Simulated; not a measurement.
Single-point calculation, with input and output: Eu$_{2}$Cu$_{4}$GeSi$_{3}$ (part 1 of 2)

System: Eu$_{2}$Cu$_{4}$GeSi$_{3}$ (P4mm, 10 atoms in the cell).
Method: DFT PBEsol, scalar-relativistic, plane waves, PAW, spin-polarised.

The structure derives from a Materials Project entry. Figures and captions count atoms from 1; the log counts them from 0 in places.

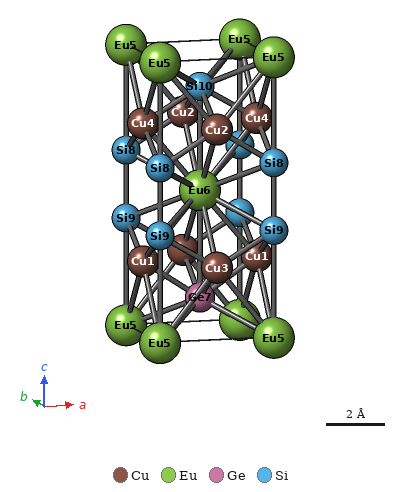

*The structure (ball-and-stick view of the cell of the calculation, seen slightly off an axis; atoms are numbered from 1 in the order of the input). An atom can appear more than once, as a periodic image.*

## Results in brief

- outcome: converged
- space group (tolerance 0.01 Å): P4mm (99)
- electrons treated: 136
- free energy: −49807.1798 eV
- Fermi energy: 12.715 eV
- gap on the k-point mesh: none (metallic)
- net moment of the cell: 13.73 μB
- integrated absolute moment: 13.83 μB
- pressure: −5.59 GPa
- largest force (length of the vector): 0.253 eV/Å
- hardware: 8 threads of Intel Xeon @ 2.50GHz (Skylake/Cascade Lake), 32 GiB of memory available, shared host
- wall time: 16 s (CPU time 1.8 min)
- peak memory: 1.1 GiB

## Remarks

The electronic state found may not be the lowest one. The cell is under a tension of 5.6 GPa at this level, so it is not at its equilibrium volume.

## The input
```yaml
crystal:
  lattice:
    - [4.15543403, 0.0, 0.0]
    - [0.0, 4.15543403, 0.0]
    - [0.0, 0.0, 9.94175747]
  atoms:
    - { symbol: Cu, position: [0.0, 0.5, 0.256501] }
    - { symbol: Cu, position: [0.5, 0.0, 0.748836] }
    - { symbol: Cu, position: [0.5, 0.0, 0.256501] }
    - { symbol: Cu, position: [0.0, 0.5, 0.748836] }
    - { symbol: Eu, position: [0.0, 0.0, 0.99708], spin: 7.0 }
    - { symbol: Eu, position: [0.5, 0.5, 0.500998], spin: 7.0 }
    - { symbol: Ge, position: [0.5, 0.5, 0.118702] }
    - { symbol: Si, position: [0.0, 0.0, 0.621422] }
    - { symbol: Si, position: [0.0, 0.0, 0.379759] }
    - { symbol: Si, position: [0.5, 0.5, 0.871367] }
basis:
  ecutwfc: 420
kpoints:
  mp_grid: { grid: [4, 4, 2] }
hamiltonian:
  xc: pbesol
scf:
  occupations: { method: gaussian, width: 0.1 }
  lower_state_search: "off"
output:
  forces: true
  stress: true
  eigenvalues: true
  populations: true
  hubbard: { sites: [{ species: Eu, l: f }] }
magnetization:
  spin_polarized: true
```

Launched with:
```bash
dft run input.yaml --threads 8 --pin off --max-ram 14336MiB --backend cpu --events-out ev --progress --plain --runs-dir out
```

## The program's output
```
Eu: projections on atomic orbitals take those of the free atom [Kr 4d10] 4f7 5s2 5p6 5d0 6s2, of charge +0.00 (hamiltonian.pseudopotentials.projection_atoms); the dataset's partial waves leave at most 1.0e-3 of an orbital's norm unspanned inside its sphere
Engine: dft, x86_64-unknown-linux-gnu
Pseudopotentials: kind: paw
Pseudopotential: Cu, paw, valence charge 19, recommended cutoff 420 eV (normal), Cu.paw
Pseudopotential: Eu, paw, valence charge 17, recommended cutoff 420 eV (normal), Eu.paw
Pseudopotential: Ge, paw, valence charge 14, recommended cutoff 420 eV (normal), Ge.paw
Pseudopotential: Si, paw, valence charge 4, recommended cutoff 420 eV (normal), Si.paw
Functional definition: PBEsol
  exchange = pbesol_x
  correlation = pbesol_c
Crystal: 10 atoms, lattice volume = 171.671 Å³
Basis set: ecut = 420 eV, 3345 PW (Γ), exchange–correlation on 60×60×144 points (8 copies of the dense FFT grid, shifted against one another)
Bands: 90, of which v1, the nominal top of the filled ones, is band 68 counted from 1 (67 counted from 0)
Symmetry: 8 space group operations
Space group: P4mm (ITA 99), of the structure as read, at distance tolerance 5.6e-5 Å
Magnetic group: BNS 99.163 (UNI 823), of the structure as read, at distance tolerance 5.6e-5 Å
k-points: 12 of 32
Non-local potential: Cu, projectors of the file, l = 0: 3, l = 1: 2, l = 2: 3, l = 3: 1
Non-local potential: Eu, projectors of the file, l = 0: 3, l = 1: 2, l = 2: 2, l = 3: 3
Non-local potential: Ge, projectors of the file, l = 0: 2, l = 1: 2, l = 2: 3, l = 3: 1
Non-local potential: Si, projectors of the file, l = 0: 2, l = 1: 2, l = 2: 2
PAW form: soft (Blöchl's): semilocal exchange-correlation on the pseudo side does not see the compensation charge
PAW frozen core: Cu, regenerated for the run's functional, and the local potential with it (the file was generated under x = pbe(κ = 0.804, μ = 0.2195149727645171), c = pbe(β = 0.06672455060314922))
PAW frozen core: Eu, regenerated for the run's functional, and the local potential with it (the file was generated under x = pbe(κ = 0.804, μ = 0.2195149727645171), c = pbe(β = 0.06672455060314922))
PAW frozen core: Ge, regenerated for the run's functional, and the local potential with it (the file was generated under x = pbe(κ = 0.804, μ = 0.2195149727645171), c = pbe(β = 0.06672455060314922))
PAW frozen core: Si, regenerated for the run's functional, and the local potential with it (the file was generated under x = pbe(κ = 0.804, μ = 0.2195149727645171), c = pbe(β = 0.06672455060314922))
PAW one-centre angular grid: Cu, 590 points (default); XC on 64 Gauss nodes
PAW one-centre angular grid: Eu, 590 points (default); XC on 64 Gauss nodes
PAW one-centre angular grid: Ge, 590 points (default); XC on 64 Gauss nodes
PAW one-centre angular grid: Si, 110 points (default); XC on 64 Gauss nodes
Initial density: superposition of atomic densities (chi_scale 0.1, normalization cell)
Starting moments: Σ|m| = 14 μB on 2 of 10 sites
Initial wavefunctions: pseudopotential atomic-orbital guess
Functional: x = pbesol(κ = 0.804, μ = 0.12345679012345678), c = pbesol(β = 0.046)
SCF iter   1: F=—  HF=-49816.378778 eV  |F-HF|=—  |Δ(HF+E_count)|=         —  Δρ=2.77e-1 (↑2.77e-1 ↓2.30e-1)  dr2=1.91e2  dr2_m=5.15e1  M=14.555 μB ∫|m|=14.801 μB  β_m=1.00  ethr=3.10e-3  ⟨swp⟩=6.0  Hψ=8068  notcnv=0  defer=4
preconditioner: auto → Kerker (q_TF=auto, 2.624 Å⁻¹)  [metal: Δε(μ)=0.032 eV  Ē_g=9.416 eV  σ=0.100 eV  W_gap=0.18  n_scr=56 (ndim 8)  ℏωp=28.3 eV  f_vac=0.000  D(μ)=15.10/eV (n_scr^D=192)]
spin=Collinear: Kerker preconditioning applied to the charge; magnetization (m = ρ↑ − ρ↓) channel mixes plain (no charge-response kernel on spin).
SCF iter   2: F=—  HF=-49804.884714 eV  |F-HF|=—  |Δ(HF+E_count)|=    1.15e1  Δρ=1.95e-1 (↑1.95e-1 ↓8.81e-2)  dr2=1.07e2  dr2_m=9.31e0  M=10.306 μB ∫|m|=10.691 μB  β_m=0.30  ethr=3.10e-3  ⟨swp⟩=4.0  Hψ=6144  notcnv=0  defer=186
SCF iter   3: F=—  HF=-49803.514050 eV  |F-HF|=—  |Δ(HF+E_count)|=    1.37e0  Δρ=1.31e-1 (↑9.92e-2 ↓1.31e-1)  dr2=1.10e2  dr2_m=1.05e0  M=11.669 μB ∫|m|=11.789 μB  β_m=0.30  ethr=3.10e-3  ⟨swp⟩=4.0  Hψ=5773  notcnv=0  defer=207
SCF iter   4: F=—  HF=-49805.558287 eV  |F-HF|=—  |Δ(HF+E_count)|=    2.04e0  Δρ=9.93e-2 (↑9.93e-2 ↓5.73e-2)  dr2=4.91e0  dr2_m=9.25e0  M=14.132 μB ∫|m|=14.280 μB  β_m=1.00  ethr=3.10e-3  ⟨swp⟩=4.0  Hψ=4424  notcnv=0  defer=241
SCF iter   5: F=—  HF=-49803.971750 eV  |F-HF|=—  |Δ(HF+E_count)|=    1.59e0  Δρ=3.60e-2 (↑3.60e-2 ↓1.07e-2)  dr2=3.19e0  dr2_m=4.94e-1  M=14.067 μB ∫|m|=14.201 μB  β_m=1.00  ethr=3.10e-3  ⟨swp⟩=2.8  Hψ=3509  notcnv=0  defer=252
SCF iter   6: F=—  HF=-49806.795473 eV  |F-HF|=—  |Δ(HF+E_count)|=    2.82e0  Δρ=1.79e-1 (↑1.79e-1 ↓1.12e-2)  dr2=7.30e1  dr2_m=1.26e1  M=11.447 μB ∫|m|=11.690 μB  β_m=0.30  ethr=2.35e-3  ⟨swp⟩=3.6  Hψ=4429  notcnv=0  defer=251
SCF iter   7: F=—  HF=-49806.333566 eV  |F-HF|=—  |Δ(HF+E_count)|=   4.62e-1  Δρ=3.73e-2 (↑3.73e-2 ↓2.29e-2)  dr2=8.42e0  dr2_m=9.76e-2  M=12.751 μB ∫|m|=13.034 μB  β_m=0.30  ethr=2.35e-3  ⟨swp⟩=3.6  Hψ=4685  notcnv=0  defer=214
SCF iter   8: F=—  HF=-49806.702219 eV  |F-HF|=—  |Δ(HF+E_count)|=   3.69e-1  Δρ=4.41e-2 (↑4.41e-2 ↓2.36e-2)  dr2=1.77e0  dr2_m=1.63e0  M=13.375 μB ∫|m|=13.535 μB  β_m=0.30  ethr=2.35e-3  ⟨swp⟩=3.1  Hψ=3689  notcnv=0  defer=234
SCF iter   9: F=—  HF=-49806.977620 eV  |F-HF|=—  |Δ(HF+E_count)|=   2.75e-1  Δρ=1.70e-2 (↑1.32e-2 ↓1.70e-2)  dr2=7.52e-1  dr2_m=2.27e-1  M=13.574 μB ∫|m|=13.698 μB  β_m=1.00  ethr=1.30e-3  ⟨swp⟩=3.1  Hψ=3413  notcnv=0  defer=232
SCF iter  10: F=—  HF=-49807.169563 eV  |F-HF|=—  |Δ(HF+E_count)|=   1.92e-1  Δρ=8.48e-2 (↑8.48e-2 ↓1.04e-2)  dr2=1.95e1  dr2_m=2.37e0  M=12.303 μB ∫|m|=12.710 μB  β_m=0.30  ethr=5.53e-4  ⟨swp⟩=3.2  Hψ=3763  notcnv=0  defer=239
SCF iter  11: F=—  HF=-49807.044413 eV  |F-HF|=—  |Δ(HF+E_count)|=   1.25e-1  Δρ=3.38e-2 (↑3.38e-2 ↓1.64e-2)  dr2=7.65e-1  dr2_m=9.63e-1  M=13.798 μB ∫|m|=13.901 μB  β_m=0.30  ethr=5.53e-4  ⟨swp⟩=3.2  Hψ=4399  notcnv=0  defer=251
SCF iter  12: F=—  HF=-49807.114092 eV  |F-HF|=—  |Δ(HF+E_count)|=   6.97e-2  Δρ=1.16e-2 (↑1.16e-2 ↓1.11e-2)  dr2=3.90e-2  dr2_m=1.96e-1  M=13.741 μB ∫|m|=13.837 μB  β_m=1.00  ethr=5.53e-4  ⟨swp⟩=3.5  Hψ=3570  notcnv=0  defer=233
SCF iter  13: F=—  HF=-49807.072873 eV  |F-HF|=—  |Δ(HF+E_count)|=   4.12e-2  Δρ=7.32e-3 (↑7.32e-3 ↓1.18e-3)  dr2=1.57e-1  dr2_m=1.63e-2  M=13.603 μB ∫|m|=13.717 μB  β_m=0.30  ethr=2.86e-5  ⟨swp⟩=2.7  Hψ=3754  notcnv=0  defer=232
SCF iter  14: F=—  HF=-49807.123609 eV  |F-HF|=—  |Δ(HF+E_count)|=   5.07e-2  Δρ=3.83e-3 (↑3.83e-3 ↓1.83e-3)  dr2=6.32e-2  dr2_m=2.09e-3  M=13.622 μB ∫|m|=13.732 μB  β_m=0.30  ethr=2.86e-5  ⟨swp⟩=2.1  Hψ=2349  notcnv=0  defer=228
Mixer restart at iter 14: flushing history
spin-set hold released at iteration 14 (site moments contracting): the magnetisation degrees of freedom join the quasi-Newton model from the next iteration; the mixer history was flushed
SCF iter  15: F=—  HF=-49807.170402 eV  |F-HF|=—  |Δ(HF+E_count)|=   4.68e-2  Δρ=1.40e-2 (↑1.40e-2 ↓1.62e-3)  dr2=3.64e-1  dr2_m=9.06e-2  M=13.839 μB ∫|m|=13.928 μB  β_m=0.52  ethr=2.86e-5  ⟨swp⟩=2.7  Hψ=3214  notcnv=0  defer=228  recentre
SCF iter  16: F=—  HF=-49807.171238 eV  |F-HF|=—  |Δ(HF+E_count)|=   8.36e-4  Δρ=6.47e-3 (↑6.47e-3 ↓1.08e-3)  dr2=7.04e-2  dr2_m=1.84e-2  M=13.851 μB ∫|m|=13.934 μB  β_m=0.71  ethr=2.86e-5  ⟨swp⟩=2.5  Hψ=3407  notcnv=0  defer=234
SCF iter  17: F=—  HF=-49807.624299 eV  |F-HF|=—  |Δ(HF+E_count)|=   4.53e-1  Δρ=1.18e-1 (↑1.18e-1 ↓8.95e-3)  dr2=3.16e1  dr2_m=5.50e0  M=11.995 μB ∫|m|=12.390 μB  β_m=0.32  ethr=2.86e-5  ⟨swp⟩=3.5  Hψ=4424  notcnv=0  defer=239  recentre
SCF iter  18: F=—  HF=-49807.179770 eV  |F-HF|=—  |Δ(HF+E_count)|=   4.45e-1  Δρ=5.30e-3 (↑5.30e-3 ↓4.52e-4)  dr2=7.15e-2  dr2_m=1.07e-2  M=13.753 μB ∫|m|=13.846 μB  β_m=0.70  ethr=2.86e-5  ⟨swp⟩=3.5  Hψ=5235  notcnv=0  defer=236
SCF iter  19: F=—  HF=-49807.180529 eV  |F-HF|=—  |Δ(HF+E_count)|=   7.59e-4  Δρ=3.23e-3 (↑3.23e-3 ↓2.75e-4)  dr2=2.42e-2  dr2_m=4.08e-3  M=13.766 μB ∫|m|=13.857 μB  β_m=0.68  ethr=2.86e-5  ⟨swp⟩=1.4  Hψ=1955  notcnv=0  defer=236
SCF iter  20: F=—  HF=-49807.180305 eV  |F-HF|=—  |Δ(HF+E_count)|=   2.25e-4  Δρ=2.77e-3 (↑2.77e-3 ↓3.50e-4)  dr2=1.82e-2  dr2_m=3.00e-3  M=13.768 μB ∫|m|=13.859 μB  β_m=0.66  ethr=1.78e-5  ⟨swp⟩=1.0  Hψ=1923  notcnv=0  defer=236
SCF iter  21: F=—  HF=-49807.180004 eV  |F-HF|=—  |Δ(HF+E_count)|=   3.00e-4  Δρ=1.88e-3 (↑1.88e-3 ↓1.17e-4)  dr2=8.84e-3  dr2_m=1.38e-3  M=13.753 μB ∫|m|=13.846 μB  β_m=0.52  ethr=1.34e-5  ⟨swp⟩=1.0  Hψ=1923  notcnv=0  defer=236
SCF iter  22: F=—  HF=-49807.179842 eV  |F-HF|=—  |Δ(HF+E_count)|=   1.62e-4  Δρ=1.03e-3 (↑1.03e-3 ↓5.74e-5)  dr2=2.87e-3  dr2_m=4.10e-4  M=13.742 μB ∫|m|=13.836 μB  β_m=0.31  ethr=6.50e-6  ⟨swp⟩=1.0  Hψ=1923  notcnv=0  defer=236
SCF iter  23: F=—  HF=-49807.179800 eV  |F-HF|=—  |Δ(HF+E_count)|=   4.28e-5  Δρ=5.47e-4 (↑5.47e-4 ↓4.73e-5)  dr2=8.52e-4  dr2_m=1.16e-4  M=13.740 μB ∫|m|=13.834 μB  β_m=0.20  ethr=2.11e-6  ⟨swp⟩=1.0  Hψ=1924  notcnv=0  defer=236
SCF iter  24: F=—  HF=-49807.179788 eV  |F-HF|=—  |Δ(HF+E_count)|=   1.14e-5  Δρ=1.90e-4 (↑1.90e-4 ↓2.02e-5)  dr2=6.77e-5  dr2_m=1.42e-5  M=13.732 μB ∫|m|=13.827 μB  β_m=0.23  ethr=6.26e-7  ⟨swp⟩=1.0  Hψ=1924  notcnv=0  defer=236
SCF iter  25: F=—  HF=-49807.179774 eV  |F-HF|=—  |Δ(HF+E_count)|=   1.38e-5  Δρ=1.82e-5 (↑1.82e-5 ↓1.71e-5)  dr2=2.55e-6  dr2_m=2.83e-7  M=13.734 μB ∫|m|=13.829 μB  β_m=0.45  ethr=4.98e-8  ⟨swp⟩=1.0  Hψ=2065  notcnv=0  defer=236
SCF iter  26: F=—  HF=-49807.179775 eV  |F-HF|=—  |Δ(HF+E_count)|=   5.07e-7  Δρ=8.77e-5 (↑8.77e-5 ↓1.57e-5)  dr2=1.97e-5  dr2_m=2.65e-6  M=13.735 μB ∫|m|=13.830 μB  β_m=0.45  ethr=1.87e-9  ⟨swp⟩=2.2  Hψ=3099  notcnv=0  defer=236
SCF iter  27: F=—  HF=-49807.179775 eV  |F-HF|=—  |Δ(HF+E_count)|=   4.17e-7  Δρ=4.28e-5 (↑4.28e-5 ↓5.77e-6)  dr2=3.56e-6  dr2_m=8.03e-7  M=13.733 μB ∫|m|=13.828 μB  β_m=0.38  ethr=1.87e-9  ⟨swp⟩=2.0  Hψ=2811  notcnv=0  defer=236
SCF iter  28: F=—  HF=-49807.179774 eV  |F-HF|=—  |Δ(HF+E_count)|=   7.58e-8  Δρ=3.32e-5 (↑3.32e-5 ↓4.13e-6)  dr2=2.57e-6  dr2_m=4.60e-7  M=13.733 μB ∫|m|=13.828 μB  β_m=0.69  ethr=1.87e-9  ⟨swp⟩=1.0  Hψ=1923  notcnv=0  defer=236
SCF iter  29: F=—  HF=-49807.179774 eV  |F-HF|=—  |Δ(HF+E_count)|=   2.37e-9  Δρ=2.78e-5 (↑2.78e-5 ↓5.30e-6)  dr2=2.06e-6  dr2_m=2.94e-7  M=13.734 μB ∫|m|=13.829 μB  β_m=0.46  ethr=1.87e-9  ⟨swp⟩=1.0  Hψ=1923  notcnv=0  defer=236
SCF iter  30: F=-49807.179774 eV  HF=-49807.179774 eV  |F-HF|=6.24e-9  |Δ(HF+E_count)|=   6.49e-8  Δρ=7.28e-7 (↑6.95e-7 ↓7.28e-7)  dr2=7.87e-9  dr2_m=1.58e-10  M=13.734 μB ∫|m|=13.829 μB  ethr=7.35e-11  ⟨swp⟩=11.0  Hψ=10419  notcnv=0
SCF 1 converged in 30 iterations: F = -49807.179774 eV  dr2 = 7.87e-9
  greatest PAW one-centre occupation: 1.000 electrons in one spin orbital (limit 2), on the Cu atom at site 2 (counted from 0), in its partial waves of l = 0
```

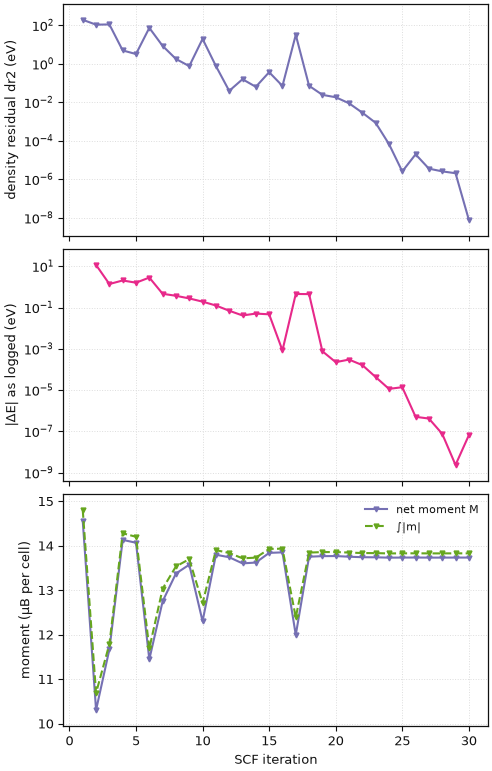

*Convergence of the self-consistent field: density residual dr2, size of the energy change and magnetic moment against the SCF iteration.*

The residual falls unevenly and jumps up by a factor of two or more 6 times on the way down. The net moment goes from 14.6 to 13.7 μB per cell, with excursions between 10.3 and 14.6 on the way.
